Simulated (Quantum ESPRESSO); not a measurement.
## Magnetic state of LaCo2P2 from several starts

A self-consistent run ends on one state, which hangs on the start. Several orders of LaCo2P2 are started in Quantum ESPRESSO and their energies compared.

Calculated with Quantum ESPRESSO 7.5; LDA; plane waves with GBRV 1.5 LDA potentials, no spin-orbit coupling.

Experimental background.

For LaCo2P2, tetragonal ThCr2Si2-type (polycrystalline, earlier study), “Co-existence of short- and long-range magnetic order in LaCo2P2” (2021, arxiv:2107.02560) quotes earlier work: moment (ordered moment per Co, perpendicular to [001]) 0.44 ± 0.03 μB [Literature value from an earlier neutron study; in-plane direction not resolved by powder …].

This is a report of a sequence of runs, with most program output left out.

### 1. Set-up

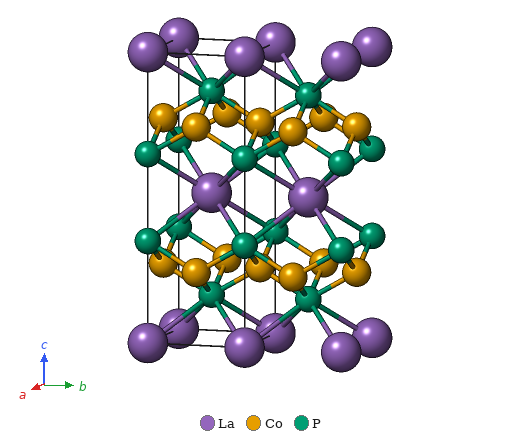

The starting structure, seen slightly off an axis (lanthanum purple, cobalt orange, phosphorus teal). 1×2×1 cells are drawn. This picture shows the conventional cell, with its axes. Some periodic images of atoms are drawn too.

As a file:

```cif
data_structure
_symmetry_space_group_name_H-M 'P 1'
_symmetry_Int_Tables_number 1
_cell_length_a 6.1277
_cell_length_b 6.1277
_cell_length_c 6.1277
_cell_angle_alpha 143.870
_cell_angle_beta 143.870
_cell_angle_gamma 52.022
_cell_volume 79.54
loop_
_atom_site_label
_atom_site_type_symbol
_atom_site_fract_x
_atom_site_fract_y
_atom_site_fract_z
_atom_site_occupancy
La1 La 0.00000 0.00000 0.00000 1
Co2 Co 0.75000 0.25000 0.50000 1
Co3 Co 0.25000 0.75000 0.50000 1
P4 P 0.35035 0.35035 0.00000 1
P5 P 0.64965 0.64965 0.00000 1
```

The cell comes from Materials Project 2023-11-01, a database of computed structures, and need not be the stable phase.

### 2. Run 1 (ferro ++)

The signs are those of the starting moments on the seeded atoms, the atoms that are given a moment.

Input file pw.in:

```
&CONTROL
  calculation = 'scf'
  prefix = 'pwscf'
  outdir = './tmp'
  pseudo_dir = './pseudo'
  disk_io = 'nowf'
/
&SYSTEM
  ibrav = 0
  celldm(1) = 8
  nat = 5
  ntyp = 3
  ecutwfc = 40
  ecutrho = 280
  nbnd = 39
  occupations = 'smearing'
  smearing = 'fd'
  degauss = 0.00734986
  nspin = 2
  starting_magnetization(1) = 0
  starting_magnetization(2) = 0.1176
  starting_magnetization(3) = 0
/
&ELECTRONS
  conv_thr = 1d-08
  electron_maxstep = 150
  mixing_beta = 0.3
/
ATOMIC_SPECIES
La    138.9055 la_lda_v1.uspp.F.UPF
Co     58.9332 co_lda_v1.2.uspp.F.UPF
P      30.9738 p_lda_v1.5.uspp.F.UPF
CELL_PARAMETERS alat
  -0.4488546757941    0.4488546757941    1.3008520395518
   0.4488546757941   -0.4488546757941    1.3008520395518
   0.4488546757941    0.4488546757941   -1.3008520395518
ATOMIC_POSITIONS crystal
La      0.0000000000    0.0000000000    0.0000000000
Co      0.7500000000    0.2500000000    0.5000000000
Co      0.2500000000    0.7500000000    0.5000000000
P       0.3503490900    0.3503490900    0.0000000000
P       0.6496509100    0.6496509100    0.0000000000
K_POINTS automatic
14 14 14 0 0 0
```

On the command line:

```sh
$ OMP_NUM_THREADS=1 mpirun -n 4 pw.x -nk 4 -in pw.in > pw.out
```

Wall time 17 min (4 MPI ranks of Intel Xeon at 2.70GHz, shared host); peak memory 1.6 GiB.

Spin moment in the atom's sphere by atom:

```csv
atom,spin moment in the atom's sphere (μB)
La1,0.009
Co2,0.336
Co3,0.336
P4,0.004
P5,0.004
```

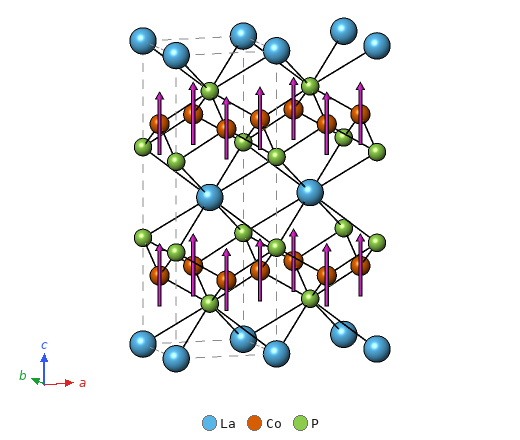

Spin moment in the atom's sphere as arrows, the longest 0.336 μB. Up and down stand for the sign. Arrows give size and sign along the axis of quantisation, drawn up and down the page. 2×1×1 conventional cells are drawn. Some periodic images of atoms are drawn too.

Numbers from this step:

```yaml
smearing_term_ts: 0.1462 eV
magnetization: 0.707 μB
absolute_magnetization: 0.761 μB
final_state: ferromagnetic
```

### 3. Start 2: antiferro +−

pw.in, as its differences from that of step 2:

```diff
@@ -11,6 +11,6 @@
   nat = 5
-  ntyp = 3
+  ntyp = 4
   ecutwfc = 40
   ecutrho = 280
-  nbnd = 39
+  nbnd = 37
   occupations = 'smearing'
@@ -21,3 +21,4 @@
   starting_magnetization(2) = 0.1176
-  starting_magnetization(3) = 0
+  starting_magnetization(3) = -0.1176
+  starting_magnetization(4) = 0
 /
@@ -30,3 +31,4 @@
 La    138.9055 la_lda_v1.uspp.F.UPF
-Co     58.9332 co_lda_v1.2.uspp.F.UPF
+Co1    58.9332 co_lda_v1.2.uspp.F.UPF
+Co2    58.9332 co_lda_v1.2.uspp.F.UPF
 P      30.9738 p_lda_v1.5.uspp.F.UPF
@@ -38,4 +40,4 @@
 La      0.0000000000    0.0000000000    0.0000000000
-Co      0.7500000000    0.2500000000    0.5000000000
-Co      0.2500000000    0.7500000000    0.5000000000
+Co1     0.7500000000    0.2500000000    0.5000000000
+Co2     0.2500000000    0.7500000000    0.5000000000
 P       0.3503490900    0.3503490900    0.0000000000
```

Elapsed: 20 min, on 4 MPI ranks; peak memory 1.5 GiB.

Spin moment in the atom's sphere by atom:

```csv
atom,spin moment in the atom's sphere (μB)
La1,0.0000
Co2,0.0008
Co3,0.0004
P4,0.0000
P5,0.0000
```

Numbers from this step:

| Property | Result |
| --- | --- |
| smearing term TS | 0.1703 eV |
| magnetization | 0 μB |
| absolute magnetization | 0 μB |
| final state | non-magnetic |

### 4. Ranking

An order is kept where moments of 0.15 μB or more survive with the typed signs; meshes match where a doubled cell samples the same k points as the first cell.

Orders:

```csv
start,final state,typed order kept,energy over the lowest (meV a seeded atom),largest site moment (μB),net moment (μB a cell of the first run),mesh matched,CPU time (s)
ferro ++,ferromagnetic,yes,0,0.3356,0.7073,yes,4069
antiferro +-,non-magnetic,no,1.869,7.98e-4,0.001275,yes,4747
```

### 5. Summary of results

- lowest state found: ferromagnetic (from ferro ++)
- largest site moment: 0.336 μB
- state without moments: 1.87 meV a seeded atom higher

What this shows: At this level spin polarisation gains little. 1 start lost its moments. This is the lowest of 2 collinear or spinless starts, no proof of the ground state. A computed site moment is spin alone and hangs on the region that is counted: the program's spheres do not touch and miss the tail of the moment. Measured moments hold any orbital part as well, and belong to the order of the sample, which need not be the order of this run. Energies are free energies at an electronic temperature of 1160 K, which lowers moments and differences where the moments are itinerant.

Comparison with the measured values:

| quantity | measured | in the sphere |
| --- | --- | --- |
| moment (Co) (μB) | 0.44 | 0.34 (-23.7 %) |

Measured values from arxiv:2107.02560 (2021).

How well it matches: The moment is off by -23.7 %. No cell relaxation is part of this session.

[Logs and program files are shortened in this print: banners, set-up blocks, solver, clock and traceback lines can be left out without a mark of their own.]

[Logs are printed without paths, hosts, clocks, repeated set-up lines and the standing remarks that a program may print on its own settings, such as how far it seeks lower states.]

[Hosts, paths, dates, database ids (printed as entryN), source tags and the programs' standing remarks are cut or masked in the printed files.]

[Where a cell is said to come from a database of computed structures, the database is the Materials Project.]
